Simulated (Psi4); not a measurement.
# C6H6 (fulvene) at CAM-B3LYP/def2-SVP

Aim: the vertical ionisation energy of C6H6 (fulvene) at CAM-B3LYP/def2-SVP, from 2 runs. 

The calculation is run with Psi4 1.11.

2 further runs of the same task are left out: 2 set aside as unsound or not needed.

**Measured values to compare with.**

NIST CCCBDB quotes, for the gas: dipole moment 0.42 D.

How close the calculation comes is told below.

### 1 The molecule

C6H6: 12 atoms, total charge 0, spin state singlet. As SMILES, `C=C1C=CC=C1`. The coordinates come from a PBE0-D4/def2-TZVP relaxation.

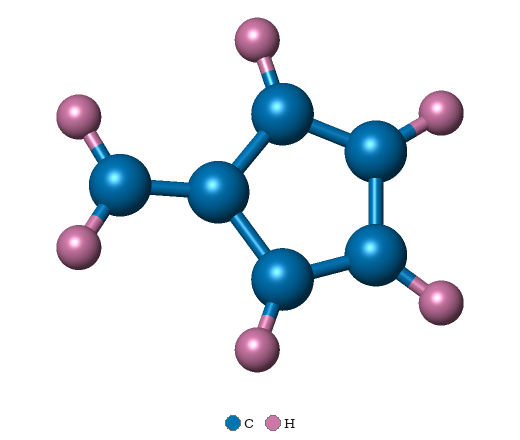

The structure, seen from a chosen angle (carbon blue, hydrogen pink).

### 2 Energy and gradient at CAM-B3LYP/def2-SVP

Input file calc.dat:

```
memory 1.6 GB

molecule geom {
  0 1
  C     -0.818100    -1.597600     0.906600
  C     -0.269900    -0.537800     0.305500
  C      0.652900     0.430400     0.902600
  C      0.964800     1.337500    -0.041700
  C      0.261500     0.997400    -1.282700
  C     -0.471600    -0.113400    -1.081700
  H     -1.493400    -2.259800     0.376500
  H     -0.605400    -1.830200     1.944100
  H      1.002400     0.394600     1.924400
  H      1.624900     2.186300     0.076600
  H      0.333200     1.561600    -2.202900
  H     -1.104400    -0.624200    -1.793300
  units angstrom
  symmetry c1
  no_reorient
  no_com
}

set {
  puream true
  e_convergence 1e-09
  d_convergence 1e-08
  scf_type pk
  dft_radial_points 99
  dft_spherical_points 590
}

E, wfn = gradient("cam-b3lyp/def2-SVP", return_wfn=True)
```

The run is started by

```bash
$ psi4 -i calc.dat -o calc.out -n 1
```

calc.out:

```text
[...]
  Running in c1 symmetry.
[...]
  Nuclear repulsion =  201.663546874712381
[...]
  Multiplicity = 1
[...]
  Nalpha       = 21
  Nbeta        = 21
[...]
    Number of basis functions: 114
[...]
   @RKS iter   1:  -231.63192913824577   -2.19519e-01   5.60598e-03 ADIIS/DIIS
[...]
   @RKS iter  11:  -231.88092825893398   -9.10632e-11   9.63774e-09 DIIS
[...]
  @RKS Final Energy:  -231.88092825893398
   => Energetics <=
    Nuclear Repulsion Energy =            201.6635468747123809
    One-Electron Energy =                -710.1851789289952421
    Two-Electron Energy =                 301.6634072582693307
    DFT Exchange-Correlation Energy =     -25.0227034629204823
    Empirical Dispersion Energy =           0.0000000000000000
    VV10 Nonlocal Energy =                  0.0000000000000000
    Total Energy =                       -231.8809282589340057
[...]
 Multipole Moments:
 ------------------------------------------------------------------------------------
     Multipole            Electronic (a.u.)      Nuclear  (a.u.)        Total (a.u.)
 ------------------------------------------------------------------------------------
 L = 1.  Multiply by 2.5417464519 to convert [e a0] to [Debye]
 Dipole X            :         -3.2646819            3.1651023           -0.0995796
 Dipole Y            :         -4.9685586            4.7759048           -0.1926538
 Dipole Z            :          2.7982826           -2.6890803            0.1092023
 Magnitude           :                                                    0.2428101
[...]
  -Total Gradient:
     Atom            X                  Y                   Z
    ------   -----------------  -----------------  -----------------
       1       -0.000633267800    -0.001184188920     0.000626813601
       2        0.001789443041     0.003544580708    -0.002068306575
       3       -0.000838308627    -0.001528184671     0.000691037032
       4        0.000193194023     0.000351166449    -0.000188103727
       5        0.000133882072     0.000301420100    -0.000214032864
       6       -0.000591094357    -0.001390081754     0.001113718617
       7        0.003837356046     0.003701469787     0.003092779024
       8       -0.001258756419     0.001219791924    -0.005835691321
       9       -0.002106110002     0.000131988286    -0.005974402330
      10       -0.003818043860    -0.004865599782    -0.000762697402
      11       -0.000349178983    -0.003182936158     0.005328081655
      12        0.003641083420     0.002900962311     0.004190577985
[...]
```

It took 50 s on 1 thread of Intel Xeon Platinum 8488C (Sapphire Rapids), shared host; peak memory 0.85 GiB.

### 3 The doublet cation: the energy at UCAM-B3LYP/def2-SVP

Input file job.py:

```python
import psi4

psi4.set_memory('1600 MB')
psi4.set_num_threads(1)
psi4.core.set_output_file('output.dat', False)

geom = psi4.geometry("""
1 2
C
C 1 1.336047
C 2 1.464752 1 126.8287
C 3 1.346037 2 107.78541 1 179.96819
C 4 1.466417 3 109.04265 2 0.0041
C 5 1.345999 4 109.04072 3 -0.00142
H 1 1.084226 2 121.33672 6 -0.00042
H 1 1.08432 7 117.32068 2 -179.98648
H 3 1.080512 4 127.64726 5 -179.99396
H 4 1.081752 3 126.40277 9 0.00257
H 5 1.081772 6 126.40885 2 179.99317
H 6 1.080614 5 127.64034 11 -0.01043
symmetry c1
""")

psi4.set_options({
    'basis': 'def2-SVP',
    'reference': 'uks',
    'puream': True,
    'e_convergence': 1e-09,
    'd_convergence': 1e-08,
    'scf_type': 'pk',
    'dft_radial_points': 99,
    'dft_spherical_points': 590,
    'maxiter': 200,
})

E, wfn = psi4.energy("cam-b3lyp", return_wfn=True)
psi4.oeprop(wfn, "MULLIKEN_CHARGES", "DIPOLE", "WIBERG_LOWDIN_INDICES")
print('E =', round(E, 9))
```

The run is started by

```bash
$ python job.py
```

output.dat, cut to the lines that bear on the results:

```text
[...]
  Running in c1 symmetry.
[...]
  Nuclear repulsion =  201.663544855809647
[...]
  Multiplicity = 2
[...]
  Nalpha       = 21
  Nbeta        = 20
[...]
    Number of basis functions: 114
[...]
   @UKS iter   1:  -231.45716942703010   -4.47590e-02   3.84685e-03 DIIS/ADIIS
[...]
   @UKS iter  16:  -231.57358986062493   -1.67688e-12   6.98020e-09 DIIS
[...]
   @S^2 Observed:                7.637375700E-01
[...]
  @UKS Final Energy:  -231.57358986062493
   => Energetics <=
    Nuclear Repulsion Energy =            201.6635448558096471
    One-Electron Energy =                -700.4313352435992783
    Two-Electron Energy =                 292.0379939558364413
    DFT Exchange-Correlation Energy =     -24.8437934286717095
    Empirical Dispersion Energy =           0.0000000000000000
    VV10 Nonlocal Energy =                  0.0000000000000000
    Total Energy =                       -231.5735898606249350
[...]
 Multipole Moments:
 ------------------------------------------------------------------------------------
     Multipole            Electronic (a.u.)      Nuclear  (a.u.)        Total (a.u.)
 ------------------------------------------------------------------------------------
 L = 1.  Multiply by 2.5417464519 to convert [e a0] to [Debye]
 Dipole X            :         -0.0003205            0.0004967            0.0001762
 Dipole Y            :         -0.0000788            0.0000546           -0.0000242
 Dipole Z            :          1.1164454           -1.1860569           -0.0696115
 Magnitude           :                                                    0.0696117
[...]
  Mulliken Charges: (a.u.)
   Center  Symbol    Alpha    Beta     Spin     Total
       1     C     2.94828  2.96148 -0.01320  0.09025
       2     C     3.00642  3.09735 -0.09093 -0.10376
       3     C     3.16739  2.66523  0.50215  0.16738
       4     C     3.00621  2.93190  0.07431  0.06188
       5     C     3.00625  2.93187  0.07438  0.06188
       6     C     3.16736  2.66532  0.50204  0.16732
       7     H     0.45119  0.45148 -0.00029  0.09732
       8     H     0.45117  0.45146 -0.00029  0.09738
       9     H     0.44568  0.46476 -0.01908  0.08955
      10     H     0.45220  0.45721 -0.00501  0.09059
      11     H     0.45219  0.45720 -0.00501  0.09060
[...]
```

Standard output:

```text
E = -231.573589861
```

It took 71 s on 1 thread of Intel Xeon Platinum 8488C (Sapphire Rapids), shared host; peak memory 0.85 GiB.

### 4 What came out

At CAM-B3LYP/def2-SVP:

| quantity | value |
| --- | --- |
| singlet C6H6: total energy | -231.88093 Eh |
| singlet C6H6: dipole moment | 0.62 D |
| singlet C6H6: HOMO energy | -7.58 eV |
| singlet C6H6: LUMO energy | -0.65 eV |
| singlet C6H6: HOMO–LUMO gap | 6.94 eV |
| singlet C6H6: largest force on an atom | 0.326 eV/Å |
| doublet cation: total energy | -231.57359 Eh |
| doublet cation: HOMO energy (highest over α and β) | -14.39 eV |
| doublet cation: LUMO energy (lowest over α and β) | -9.15 eV |
| doublet cation: ⟨S²⟩ | 0.764 |
| vertical ionisation energy (to the doublet cation) | 8.363 eV |

What this shows: Removing an electron at fixed nuclei costs 8.36 eV (193 kcal/mol). The largest force (singlet C6H6) is 0.33 eV/Å: the shape isn't a stationary point for this species at this level. −ε(HOMO) before ionisation, 7.58 eV, is 0.78 eV below this ionisation energy. At CAM-B3LYP/def2-SVP: The measured dipole moment is 0.42 D (NIST CCCBDB); the computed value is 0.20 D (47 %) too high. Mulliken charges (doublet cation) run from -0.10 on C2 to +0.17 on C3.
